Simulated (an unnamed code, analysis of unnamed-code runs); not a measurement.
# Charge state −3 of N_i (6-fold void) in AlN (F-43m), part 2 of 2

Aim: the structure, spin and electronic states of N_i (6-fold void) in AlN (F-43m) with charge −3. The model is a cell of 54 host atoms with 1 N put in.

unnamed code; plane-wave PAW DFT, PBE; relaxation and single points of a defect supercell at fixed charge in a uniform background.

So far: Set-up; Relaxing the atoms, PBE.

### 3. Single point

Level of this step: plane-wave PAW DFT, PBE; single point of a charged defect supercell on the structure relaxed with PBE; PAW set soft_1 (unnamed code).

The relaxed structure is kept and the sampling changed to a 2×2×2 shifted mesh. This run also reports how far each state near the gap is spread.

The sampling is now a 2×2×2 shifted mesh.

File qm3.point/input.yaml:

```yaml
crystal:
  checkpoint: "../qm3.relax_smeared.run"
  host: checkpoint
total_charge: -3
basis:
  ecutwfc: 420
  xc_grid: 2
hamiltonian:
  xc: pbe
  pseudopotentials: { kind: paw, paw: { folder: soft_1 } }
kpoints:
  mp_grid: { grid: [2, 2, 2], shift: [0.5, 0.5, 0.5] }
scf:
  occupations: { method: fermi_dirac, width: 0.01 }
  max_iter: 60
output:
  forces: true
  eigenvalues: true
  charged_corrections:
    epsilon: 4.64
    static_epsilon: 8.51
    defect_position: [0.875, 0.208333, 0.208333]
  eigenstates: { localisation: true }
  populations: true
  band_densities: [{ bands: [v1, v1] }, { bands: [c1, c1] }]
  write_density: true
  write_potential: true
  volumetric_format: npy
  elf: true
checkpoint:
  read: "../qm3.relax_smeared.run"
  write: "../qm3.point.run"
  compress: false
  write_wavefunctions: false
  write_every: 100000
```

Run with:

```bash
$ dft run input.yaml --threads 4 --pin off --max-ram 7536MiB --backend cpu --events-out ev --progress --plain --runs-dir out
```

Numbers of over 12 decimals in the logs are rounded to 6 here.

The log of the run:

```text
[...]
Warning: the atoms were moved onto the symmetric positions of the space group found under crystal.symmetry.tolerance 1.0e-5 (fractional; [...]
Warning: crystal.symmetry: narrowed to the stabiliser of the k-point mesh — unitary ops 24 → 6; [...]
Warning: checkpoint.read: the run can stay near the saved state's solution: 49 site(s) moved relative to the saved geometry (max |Δs| = 7.800e-6 fractional); [...]
crystal.checkpoint: the structure is that of <dir>, a `relax` run, at its step 9: its result, under pbe at a charge of -3 e; 55 atoms read, 0 with a starting moment; crystal.structure_sha256 for this input is
[...]
Crystal: 55 atoms, lattice volume = 575.972 Å³
Basis set: ecut = 420 eV, 11191 PW (Γ), exchange–correlation on 128×128×128 points (8 copies of the dense FFT grid, shifted against one another)
Bands: 167, of which v1, the nominal top of the filled ones, is band 112 counted from 1 (111 counted from 0)
Symmetry: 6 space group operations
k-points: 2 of 8 (time reversal used)
[...]
iter 1 solved again at ethr=1.42e-4 eV; its pass at ethr=3.10e-3 eV (dr2=3.18e-1 eV) is discarded
[...]
SCF iter   8: F=-25303.983898 eV  HF=-25303.983898 eV  |F-HF|=2.59e-9  |Δ(HF+E_count)|=   8.37e-8  Δρ=1.45e-6  dr2=8.70e-9  ethr=4.46e-11  ⟨swp⟩=5.5  Hψ=1726  notcnv=0
SCF 1 converged in 8 iterations: F = -25303.983898 eV  dr2 = 8.70e-9
[...]
SCF converged after 8 iterations
Free energy (F): -25303.983898 eV
[...]
Internal energy: -25303.983898 eV  (E = F + TS)
E sigma→0 (E₀):  -25303.983898 eV
Fermi energy:    9.899768 eV
[...]
--- Forces (eV/Å), atoms counted from 1 ---
  atom   1  Al    -0.00729438    -0.05965096    -0.05965096
  atom   2  N     -0.04892774    -0.00186978    -0.00186978
  atom   3  Al     0.09498295    -0.09189221     0.09498295
  [... 3 atoms left out ...]
  atom   7  Al     0.09498295     0.09498295    -0.09189221
  [... 1 atom left out ...]
  atom   9  Al    -0.08855873    -0.08855873    -0.08855873
  [... 28 atoms left out ...]
  atom  38  N     -0.02173595    -0.02173595    -0.02173595
  [... 1 atom left out ...]
  atom  40  N     -0.00186978    -0.00186978    -0.04892774
  [... 2 atoms left out ...]
  atom  43  Al    -0.05965096    -0.00729438    -0.05965096
  atom  44  N     -0.00186978    -0.04892774    -0.00186978
  atom  45  Al    -0.09189221     0.09498295     0.09498295
  [... 9 atoms left out ...]
  atom  55  N     -0.01182466    -0.01182466    -0.01182466
  max |Σ_I F_I| component: 3.89e-6 eV/Å
--- Charged-cell corrections in eV (Makov–Payne, q = -3.000 e, ε = 4.640 of the electrons, 8.510 with the ions) ---
[...]
E_corr1          = +4.847882  (monopole, q²α_M/2εL)
  F Makov-Payne    = n/a  (the rows are of the electrons' constant alone; dft place-levels tells what screens the charge)
[...]
--- Band table (eV) ---
[...]
--- Löwdin populations: 55 sites ---
  site symbol       q [e]
     0     Al      1.9868
     1      N      6.0132
     2     Al      1.9688
  [... 3 atoms left out ...]
     6     Al      1.9688
  [... 1 atom left out ...]
     8     Al      1.9689
  [... 28 atoms left out ...]
    37      N      6.0126
  [... 1 atom left out ...]
    39      N      6.0132
  [... 2 atoms left out ...]
    42     Al      1.9868
    43      N      6.0132
    44     Al      1.9688
  [... 9 atoms left out ...]
    54      N      6.2231
  spilling = 0.008106 (of n_electrons = 224.000000)
--- Band densities, each state counted as filled ---
  window                                       electrons  max residual (eV)  cut levels
  bands: [v1, v1]                               2.000000             3.1e-9           1
  bands: [c1, c1]                               2.000000             6.8e-5           0
```

Run time: 12 s. Hardware: 4 threads of Arm Neoverse V2, shared host; peak memory 1.2 GiB; 47 s of CPU time.

Under PBE at a 2×2×2 shifted mesh the largest force component on this structure is 0.09 eV/Å.

States next to the filling edge at the first k-point, on the run's own zero (eigenstates.tsv). The participation number counts the atoms that a state is spread over, of 55; bands count from 0.

```
spin  band  energy (eV)  occupation  participation  largest share on  share
both   106        6.834        2.00           10.7                N2   0.17
both   107        7.076        2.00           12.9               N16   0.16
both   108        7.076        2.00           12.9               N44   0.15
both   109        8.957        2.00            4.6               N55   0.45
both   110        9.052        2.00            5.0               N55   0.42
both   111        9.052        2.00            5.0               N55   0.42
both   112       11.072        0.00           46.3              Al37   0.03
both   113       11.331        0.00           49.5              Al37   0.04
both   114       11.331        0.00           49.5              Al37   0.04
both   115       11.404        0.00           49.5               N36   0.04
both   116       12.021        0.00           47.2              Al53   0.04
```

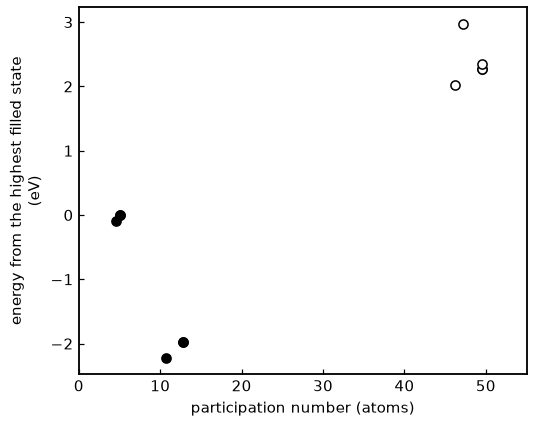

States next to the filling edge at the first k-point: energy against spread. Filled marks are occupied, open marks empty.

Under PBE at the first k-point of a 2×2×2 shifted mesh, the highest filled state is spread over 5 of 55 atoms, and the lowest empty one, 2.02 eV above it, is spread over 46 of 55 atoms.

Löwdin populations of the atoms near the centre, and their excess over far atoms of the same element, which can also hold differences between inequivalent host sites (the log counts sites from 0):

```csv
atom,distance from the centre (Å),electrons,excess
N55,0.94,6.223,0.202
Al45,1.70,1.969,-0.015
Al7,1.71,1.969,-0.015
Al3,1.71,1.969,-0.015
N44,2.03,6.013,-0.008
N40,2.04,6.013,-0.008
N2,2.04,6.013,-0.008
Al9,2.71,1.969,-0.015
```

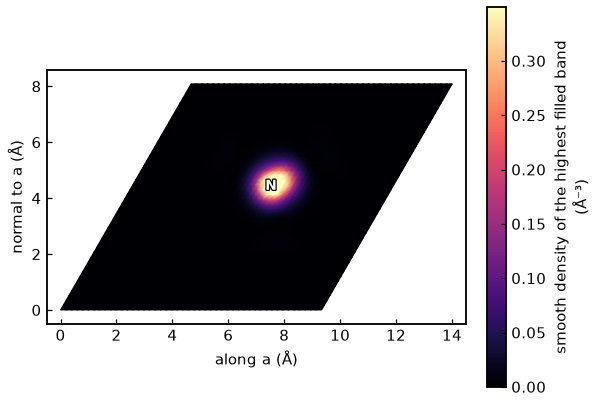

Smooth density of the highest filled band in the ac plane at fractional y = 0.208, through the centre, with atoms of N within 0.45 Å of it.

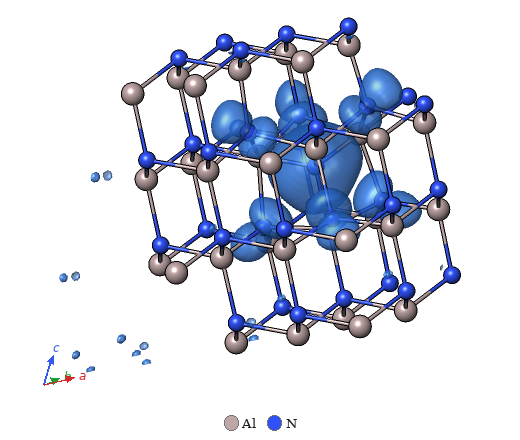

Surface of smooth density of the highest filled band = 0.018 Å⁻³, which holds about 70 % of the integral of its size. Atoms within 5.5 Å of the centre are drawn.

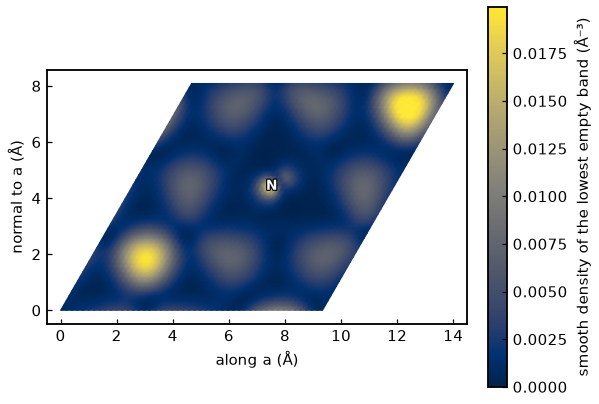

Smooth density of the lowest empty band in the ac plane at fractional y = 0.208, through the centre, with atoms of N within 0.45 Å of it.

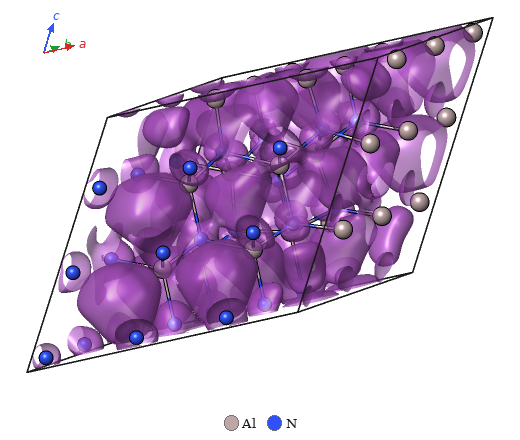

Surface of smooth density of the lowest empty band = 0.0035 Å⁻³, which holds about 70 % of the integral of its size. Bonds to atoms that aren't drawn are left out.

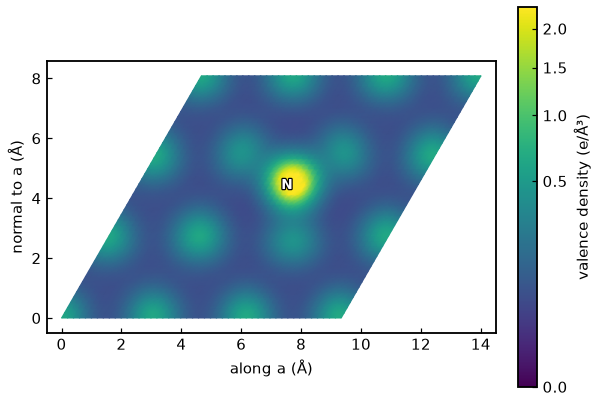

Valence density in the ac plane at fractional y = 0.208, through the centre, with atoms of N within 0.45 Å of it. It is the smooth field of the valence electrons, not physical close to the nuclei. The colour scale is stretched toward low values.

From the caveats of place-levels on the PBE run of this state at a 2×2×2 shifted mesh, each cut to its opening words:

- charge −3: it parts from the run at its places by a charge that spreads by about 1.6 Å along one vector (1.3 Å or more is wide), by its potential at epsilon 4.64, taken [...]
- charge −3: its alignment with the host at atomic sites is doubtful: the mean over the far sites moves by +0.0644 eV from their farther parts to their nearer, more than [...]
- charge −3: the far atoms show a dipole or second moment of the defect's charge, for which the correction takes or leaves out 0.169 eV: further moments aren't read, and [...]
- charge −3: its displacements don't fall off away from the defect: farther atoms stand 0.013 Å off the host's places

### 4. Results

```yaml
charge: −3
total_moment: none, the run has no spin polarisation
energy_gained_in_the_first_finished_relaxation_of_this_state_as_set_up: 8.79 eV, from the start as set up
largest_displacement_from_the_places_given_at_the_start: 0.94 Å
neighbours_of_n55: Al 1.77, Al 1.77, Al 1.77, Al 1.77, N 2.43, N 2.43, N 2.43, N 2.43, N 2.43, N 2.43 Å
highest_filled_state_at_the_first_k_point: spread over 5 of 55 atoms
lowest_empty_state_at_the_first_k_point: 2.02 eV above it, spread over 46 of 55 atoms
```

**Reading.** At charge −3 the cell relaxes by 8.79 eV from its start (a figure that depends in part on that start) in its first finished relaxation; after the last one (PBE) atoms stand up to 0.94 Å from the places given at the start; at the first k-point the highest filled state is spread over 5 of 55 atoms and the lowest empty one lies 2.02 eV above it. place-levels (PBE) holds charge −3 at 0 μB (lowest) and 2 μB (1.14 eV over the lowest). The energy fell by 8.786 eV from the randomly displaced start; against the sites as typed, N55 ends farthest off, by 0.94 Å, once the mean shift is taken out. N55 ends 0.94 Å from where it was put, so the defect's name tells the start alone. Against a neutral run at the same places, place-levels reads the difference in charge as wide (1.57 Å where it is widest against the cell, wide from 1.32 Å); the carrier so read can be that of either run. Limits: PBE makes the gap too small and tends to spread out bound carriers.

[Logs are printed without paths, hosts, clocks, repeated set-up lines and the standing remarks that a program may print on its own settings, such as how far it seeks lower states.]

[Hosts, paths, dates, database ids (printed as entryN), source tags and the programs' standing remarks are cut or masked in the printed files.]

[A defect's name tells the site on which it was built; relaxed atoms can leave that site.]

[For some hosts the program warned that the k-mesh of the response run may be too coarse for force constants and the static dielectric constant; such warnings are not shown here.]
